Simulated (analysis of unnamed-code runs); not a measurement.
# Formation energy of N_O in ZrO₂

N on an O site (N_O) in ZrO₂ (P2₁/c), in a supercell of 96 atoms. The total energies were computed with PBEsol in SIESTA. Formation energies are given with chemical potentials of the pure elements. For O that is the O-rich limit. Other conditions shift all charge states alike, by an amount that depends on the compounds of N too. The solid line is the lowest formation energy, dotted lines continue each charge state, and the slope is the charge.

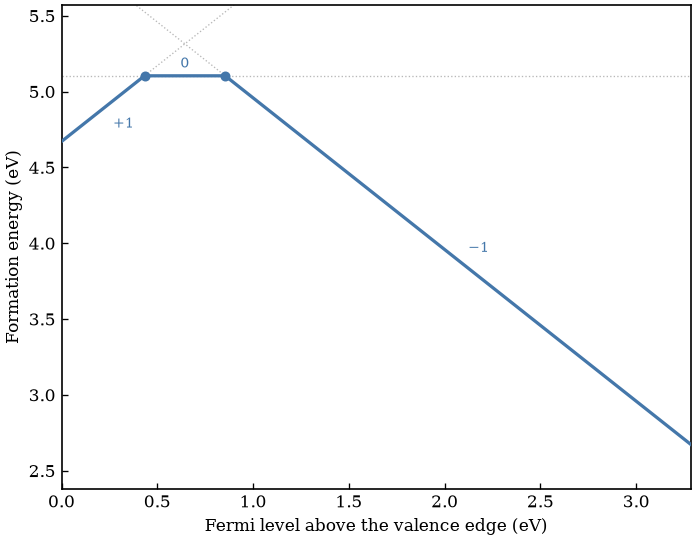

As the Fermi level rises through the gap, the lowest state goes +1 → 0 → −1. The transition levels are ε(+1/0) = 0.43 eV and ε(0/−1) = 0.85 eV above the valence edge.

Charge states from +1 to −1 were run. Charged states carry corrections for the periodic images and the potential's zero, of up to 0.09 eV. The gap of 3.29 eV is that of PBEsol, which is as a rule too small; with a hybrid functional levels can move by several tenths of an eV too. The chemical potential of N is that of the pure element; where a compound with the host's elements holds it more firmly, the true limit is lower, which raises all these energies alike and leaves the levels alone.

Wall times in the study that this comes from, which may hold more runs than are used here (SIESTA, basis DZP), all on 1 thread of Arm Neoverse V2, shared host:

| run | level | formula | atoms | charge | runs | wall time |
| --- | --- | --- | --- | --- | --- | --- |
| SCF | PBEsol | ZrO2 | 12 | 0 | 2 | 88 to 89 s each |
| SCF | PBEsol | ZrO2 | 96 | 0 | 2 | 7.4 to 13 min each |
| relaxation | PBEsol | Zr32NO63 | 96 | -1 | 1 | 50 min |
| relaxation | PBEsol | Zr32NO63 | 96 | +1 | 1 | 72 min |
| relaxation | PBEsol, spin-polarised | Zr32NO63 | 96 | 0 | 1 | 86 min |
| relaxation | PBEsol, spin-polarised | Zr32NO63 | 96 | +1 | 1 | 1.8 h |
| SCF | PBEsol | Zr32NO63 | 96 | -1 | 1 | 15 min |
| SCF | PBEsol | Zr32NO63 | 96 | +1 | 1 | 19 min |
| SCF | PBEsol, spin-polarised | Zr32NO63 | 96 | 0 | 1 | 32 min |
| SCF | PBEsol, spin-polarised | Zr32NO63 | 96 | +1 | 1 | 34 min |
